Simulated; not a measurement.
# WS2 (Tungstenite): band edges, effective masses and transport, part 2 of 3

Wanted: the gap, valleys, effective masses and constant-relaxation-time transport of WS2 (Tungstenite).

DFT PBEsol+D4, scalar-relativistic, plane waves, PAW; PAW set soft_1.

So far, gap on the ground-state mesh (eV): step 2 (a first look on a coarse mesh) 0.974; step 3 (relaxing the structure) 0.814; step 4 (tighter thresholds) 0.812. The relaxed cell has a = 3.131, c = 17.901 Å (conventional setting).

## 5. Bands over the whole zone

Transport needs the bands over the whole zone. They are solved at fixed density on 18×18×18 points, with empty bands.

input.yaml

```yaml
crystal:
  lattice:
    - [1.5655473542, 0.9038691864, 5.9669546202]
    - [-1.5655473542, 0.9038691864, 5.9669546202]
    - [0.0, -1.8077383728, 5.9669546202]
  atoms:
    - { symbol: W, position: [0.9993485505, -0.0006514495, -0.0006514495] }
    - { symbol: S, position: [0.7535968325, 0.7535968325, 0.7535968325] }
    - { symbol: S, position: [0.578354617, 0.578354617, 0.578354617] }
kpoints:
  mp_grid: { grid: [12, 12, 12] }
  band_path:
    path:
      - [[0.0, 0.0, 0.0], [-0.5, -0.5, -0.5], [-0.5, -0.18196395, -0.81803605]]
      - [[-0.18196395, 0.18196395, -0.5], [0.0, 0.0, -0.5], [0.0, 0.0, 0.0], [0.0, 0.34098198, -0.34098198]]
      - [[-0.34098198, 0.0, -0.65901802], [-0.5, 0.0, -0.5], [0.0, 0.0, 0.0]]
    npoints: 8
hamiltonian:
  xc: pbesol
  dispersion: d4
  pseudopotentials: { kind: paw, paw: { folder: soft_1 }, xc_functional: pbe }
scf:
  occupations: { method: gaussian, width: 0.01 }
  n_extra_bands: 9
output:
  eigenvalues: true
  boltztrap: { nscf_kmesh: [18, 18, 18] }
checkpoint:
  read: start.run
  write: ck
  compress: false
  write_wavefunctions: false
  write_every: 100000
```

Launch:

```bash
$ dft run input.yaml --threads 4 --pin off --max-ram 10240MiB --backend cpu --events-out ev --progress --plain --runs-dir out
```

Numbers of over 12 decimals in the logs are rounded to 6 here.

Log:

```text
Warning: checkpoint.read: basis.xc_grid differs: saved 2, current 1 (points along each axis for each point of the dense box; where the key is left out runs that use forces, runs that use the stress, dielectric runs by a finite field, finite-displacement phonons, runs of phonons.displacement_patterns under a GGA or a meta-GGA, phonons by method: dfpt, dielectric runs by the response, runs on support functions, runs on [...]
[...]
Crystal: 3 atoms, lattice volume = 50.661 Å³
Basis set: ecut = 420 eV, 997 PW (Γ), FFT grids on a1−a3, a2−a3, a3
Bands: 22, of which v1, the nominal top of the filled ones, is band 13 counted from 1 (12 counted from 0)
Symmetry: 6 space group operations
[...]
k-points: 189 of 1728 (time reversal used)
[...]
SCF iter   6: F=-12030.875947 eV  HF=-12030.875947 eV  |F-HF|=1.46e-11  |Δ(HF+E_count)|=  1.46e-11  Δρ=2.24e-7  dr2=1.94e-11  ethr=1.00e-12  ⟨swp⟩=1.5  Hψ=9632  notcnv=0
SCF 1 converged in 6 iterations: F = -12030.875947 eV  dr2 = 1.94e-11
[...]
NSCF: frozen V_eff on 59 k-points
[...]
SCF converged after 6 iterations
Free energy (F): -12030.875947 eV
[...]
Internal energy: -12030.875947 eV  (E = F + TS)
E sigma→0 (E₀):  -12030.875947 eV
Fermi energy:    12.960245 eV
[...]
--- Band table (eV; the first three rows and the last of 189) ---
  k-point 0: bands = [... 9 lower, 10.1678, 10.1678, 11.0231, 11.1809, 14.6726, 14.6726, 15.0425, 15.0425, ... 5 higher]
  k-point 1: bands = [... 9 lower, 9.7272, 9.9698, 10.9937, 11.3432, 14.5836, 14.7071, 14.8528, 14.9796, ... 5 higher]
  k-point 2: bands = [... 9 lower, 9.3804, 9.5146, 10.9135, 11.1921, 13.9632, 14.7067, 14.8973, 15.3856, ... 5 higher]
  k-point 188: bands = [... 9 lower, 8.8883, 10.2230, 10.2230, 12.5541, 14.7731, 14.7731, 14.8711, 14.8711, ... 5 higher]
```

The job ended after 16 s (4 threads of Arm Neoverse V1, shared host; peak memory 0.54 GiB).

Electronic bands along the path, in eV, zero at the Fermi level of the run; v1 is the highest filled band, c1 the lowest empty one:

```
     point     v4     v3     v2     v1    c1    c2    c3    c4
         Γ  -2.79  -2.79  -1.94  -1.78  1.71  1.71  2.08  2.08
         T  -4.07  -2.74  -2.74  -0.41  1.81  1.81  1.91  1.91
        H2  -5.25  -4.70  -3.56  -1.22  0.84  1.92  3.09  4.44
jump to H0  -5.25  -4.70  -3.56  -1.22  0.84  1.92  3.09  4.44
         L  -4.73  -3.08  -2.31  -2.24  1.90  2.07  3.16  3.28
         Γ  -2.79  -2.79  -1.94  -1.78  1.71  1.71  2.08  2.08
        S0  -5.26  -4.60  -3.63  -1.20  0.80  1.93  3.02  4.51
jump to S2  -5.26  -4.60  -3.63  -1.20  0.80  1.93  3.02  4.51
         F  -4.60  -3.85  -2.54  -2.10  1.84  2.25  2.69  4.01
         Γ  -2.79  -2.79  -1.94  -1.78  1.71  1.71  2.08  2.08
```

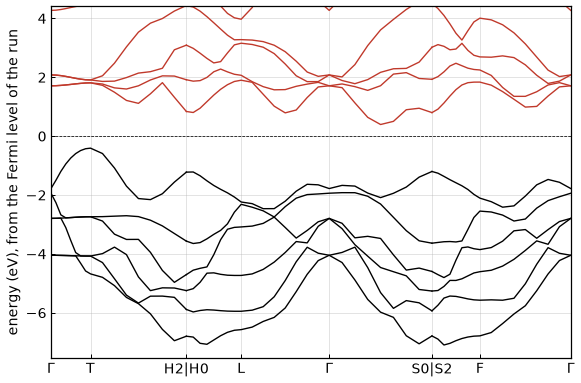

Electronic bands along the path; lines of filled and empty bands in two colours.

On this path the gap is indirect, 0.80 eV, with the valence top at T and the conduction bottom between Γ and S0. The least direct gap is 2.00 eV.

## 6. Locating the extrema

An extremum need not lie on a mesh point. Small steps around each candidate give slope and curvature, and a Newton step moves towards the true extremum.

input.yaml, the sections that differ from step 5:

```yaml
kpoints:
  mp_grid: { grid: [12, 12, 12] }
output:
  eigenvalues: true
  eigenstates:
    kpoints:
      - [0.0, 0.166666667, -0.166666667]
      - [0.016220462, 0.150446205, -0.166666667]
      - [0.009364888, 0.176031555, -0.185396443]
      - [0.061822952, 0.228489619, -0.104843715]
      - [0.018091574, 0.161819044, -0.179910618]
      - [0.004847623, 0.148575092, -0.153422715]
      - [0.055185027, 0.198912497, -0.122951238]
      - [-0.03224583, 0.11148164, -0.210382095]
      [... 30 more points cut here ...]
# crystal, hamiltonian, scf, checkpoint: as in step 5
```

Log:

```text
[...]
Crystal: 3 atoms, lattice volume = 50.661 Å³
Basis set: ecut = 420 eV, 997 PW (Γ), FFT grids on a1−a3, a2−a3, a3
Bands: 22, of which v1, the nominal top of the filled ones, is band 13 counted from 1 (12 counted from 0)
Symmetry: 6 space group operations
[...]
k-points: 189 of 1728 (time reversal used)
[...]
SCF iter   6: F=-12030.875947 eV  HF=-12030.875947 eV  |F-HF|=1.46e-11  |Δ(HF+E_count)|=  1.46e-11  Δρ=2.24e-7  dr2=1.94e-11  ethr=1.00e-12  ⟨swp⟩=1.5  Hψ=9632  notcnv=0
SCF 1 converged in 6 iterations: F = -12030.875947 eV  dr2 = 1.94e-11
[...]
SCF converged after 6 iterations
Free energy (F): -12030.875947 eV
[...]
Internal energy: -12030.875947 eV  (E = F + TS)
E sigma→0 (E₀):  -12030.875947 eV
Fermi energy:    12.960245 eV
[...]
--- Band table (eV; the first three rows and the last of 189) ---
  k-point 0: bands = [... 9 lower, 10.1678, 10.1678, 11.0231, 11.1809, 14.6726, 14.6726, 15.0425, 15.0425, ... 5 higher]
  k-point 1: bands = [... 9 lower, 9.7272, 9.9698, 10.9937, 11.3432, 14.5836, 14.7071, 14.8528, 14.9796, ... 5 higher]
  k-point 2: bands = [... 9 lower, 9.3804, 9.5146, 10.9135, 11.1921, 13.9632, 14.7067, 14.8973, 15.3856, ... 5 higher]
  k-point 188: bands = [... 9 lower, 8.8883, 10.2230, 10.2230, 12.5541, 14.7731, 14.7731, 14.8711, 14.8711, ... 5 higher]
```

It took 5.6 s on 4 threads; peak memory 0.5 GiB.

## 7. Search between mesh points

input.yaml, the sections that differ from step 6:

```yaml
output:
  eigenvalues: true
  eigenstates:
    kpoints:
      - [0.0, 0.181442454, -0.181442454]
      - [0.005406821, 0.176035633, -0.181442454]
      - [0.003121629, 0.184564083, -0.187685713]
      - [0.020607651, 0.202050105, -0.160834803]
      - [0.006030525, 0.17982658, -0.185857105]
      - [0.001615874, 0.175411929, -0.177027804]
      - [0.018395009, 0.192191064, -0.166870645]
      - [-0.01074861, 0.163047445, -0.196014264]
      - [0.016779135, 0.198221589, -0.171285295]
      - [-0.012364484, 0.16907797, -0.200428914]
      - [-0.005406821, 0.186849275, -0.181442454]
      - [-0.003121629, 0.178320825, -0.175199195]
      - [-0.020607651, 0.160834803, -0.202050105]
      - [-0.006030525, 0.183058328, -0.177027804]
      - [-0.001615874, 0.187472979, -0.185857105]
      - [-0.018395009, 0.170693844, -0.196014264]
      - [0.01074861, 0.199837463, -0.166870645]
      - [-0.016779135, 0.164663319, -0.191599613]
      - [0.012364484, 0.193806938, -0.162455994]
# crystal, kpoints, hamiltonian, scf, checkpoint: as in step 6
```

Log:

```text
[...]
Crystal: 3 atoms, lattice volume = 50.661 Å³
Basis set: ecut = 420 eV, 997 PW (Γ), FFT grids on a1−a3, a2−a3, a3
Bands: 22, of which v1, the nominal top of the filled ones, is band 13 counted from 1 (12 counted from 0)
Symmetry: 6 space group operations
[...]
k-points: 189 of 1728 (time reversal used)
[...]
--- Band table (eV; the first three rows and the last of 189) ---
  k-point 0: bands = [... 9 lower, 10.1678, 10.1678, 11.0231, 11.1809, 14.6726, 14.6726, 15.0425, 15.0425, ... 5 higher]
  k-point 1: bands = [... 9 lower, 9.7272, 9.9698, 10.9937, 11.3432, 14.5836, 14.7071, 14.8528, 14.9796, ... 5 higher]
  k-point 2: bands = [... 9 lower, 9.3804, 9.5146, 10.9135, 11.1921, 13.9632, 14.7067, 14.8973, 15.3856, ... 5 higher]
  k-point 188: bands = [... 9 lower, 8.8883, 10.2230, 10.2230, 12.5541, 14.7731, 14.7731, 14.8711, 14.8711, ... 5 higher]
[key lines of the parts left out:]
SCF converged after 6 iterations
Free energy (F): -12030.875947 eV
Fermi energy:    12.960245 eV
```

The job ended after 5.2 s (4 threads; peak memory 0.51 GiB; 20 s of CPU time).

## 8. Curvature at the band edges

The curvature is taken from levels at small steps around each extremum, in 13 directions and at two step lengths.

input.yaml, the sections that differ from step 7:

```yaml
output:
  eigenvalues: true
  eigenstates:
    kpoints:
      - [0.0, 0.180733145, -0.180733145]
      - [0.001993317, 0.178739828, -0.180733145]
      - [0.001150842, 0.181883987, -0.183034829]
      - [0.007597363, 0.188330508, -0.173135782]
      - [0.002223256, 0.180137425, -0.182360681]
      - [0.00059572, 0.178509889, -0.179105609]
      - [0.006781634, 0.184695804, -0.175360998]
      - [-0.003962659, 0.173951511, -0.186105292]
      [... 151 more points cut here ...]
# crystal, kpoints, hamiltonian, scf, checkpoint: as in step 7
```

Log:

```text
[...]
Crystal: 3 atoms, lattice volume = 50.661 Å³
Basis set: ecut = 420 eV, 997 PW (Γ), FFT grids on a1−a3, a2−a3, a3
Bands: 22, of which v1, the nominal top of the filled ones, is band 13 counted from 1 (12 counted from 0)
Symmetry: 6 space group operations
[...]
k-points: 189 of 1728 (time reversal used)
[...]
SCF iter   6: F=-12030.875947 eV  HF=-12030.875947 eV  |F-HF|=1.46e-11  |Δ(HF+E_count)|=  1.46e-11  Δρ=2.24e-7  dr2=1.94e-11  ethr=1.00e-12  ⟨swp⟩=1.5  Hψ=9632  notcnv=0
SCF 1 converged in 6 iterations: F = -12030.875947 eV  dr2 = 1.94e-11
[...]
SCF converged after 6 iterations
Free energy (F): -12030.875947 eV
[...]
Internal energy: -12030.875947 eV  (E = F + TS)
E sigma→0 (E₀):  -12030.875947 eV
Fermi energy:    12.960245 eV
[...]
--- Band table (eV; the first three rows and the last of 189) ---
  k-point 0: bands = [... 9 lower, 10.1678, 10.1678, 11.0231, 11.1809, 14.6726, 14.6726, 15.0425, 15.0425, ... 5 higher]
  k-point 1: bands = [... 9 lower, 9.7272, 9.9698, 10.9937, 11.3432, 14.5836, 14.7071, 14.8528, 14.9796, ... 5 higher]
  k-point 2: bands = [... 9 lower, 9.3804, 9.5146, 10.9135, 11.1921, 13.9632, 14.7067, 14.8973, 15.3856, ... 5 higher]
  k-point 188: bands = [... 9 lower, 8.8883, 10.2230, 10.2230, 12.5541, 14.7731, 14.7731, 14.8711, 14.8711, ... 5 higher]
```

Elapsed: 7.8 s, on 4 threads; peak memory 0.51 GiB.

This step gave:

```yaml
gap: 0.7914 eV
least_direct_gap_at_the_extrema: 2.219 eV
```

Principal masses from central differences at 0.008 and 0.03 1/Å; none where several bands meet, where no mass tensor could be fitted or where the gap at the point is too small for a parabola; further search points (duplicates, points on the flank of a listed extremum, points without a mass tensor) are left out. Band extrema:

```
      band           point    k1      k2       k3  valleys in the zone  degeneracy  E - E_VBM (eV)  direct gap there (eV)  m1 (m_e)  m2 (m_e)  m3 (m_e)  DOS mass of one valley (m_e)  conductivity mass (m_e)  non-parabolicity (1/eV)
conduction  (0,0.18,-0.18)     0  0.1807  -0.1807                    6           1          0.7914                  2.445     0.392     0.555      0.58                         0.502                    0.494                        -
   valence               T  -0.5    -0.5     -0.5                    1           1               0                  2.219     0.522     0.522     0.832                         0.609                    0.596                        -
```

Cartesian directions of the cell. Directional masses, by row:

```csv
band,point,branch from the edge,offset from the edge (eV),m along 100 (m_e),m along 010 (m_e),m along 001 (m_e),m along 110 (m_e),m along 101 (m_e),m along 011 (m_e),m along 111 (m_e)
conduction,"(0,0.18,-0.18)",1,0,0.57,0.556,0.397,0.573,0.489,0.481,0.531
valence,T,1,0,0.521,0.521,0.829,0.521,0.642,0.642,0.596
```

The refined gap is 0.791 eV, 21 meV under the value on the ground-state mesh, which misses an extremum. Spin–orbit coupling is left out, and with these heavy atoms it can move the edges and change the masses.

[end of part 2 of 3]

[Launcher and loader lines and one remark on files are left out of these logs.]

[Logs are printed without paths, hosts, clocks, repeated set-up lines and the standing remarks that a program may print on its own settings, such as how far it seeks lower states.]

[Hosts, paths, dates, database ids (printed as entryN), source tags and the programs' standing remarks are cut or masked in the printed files.]
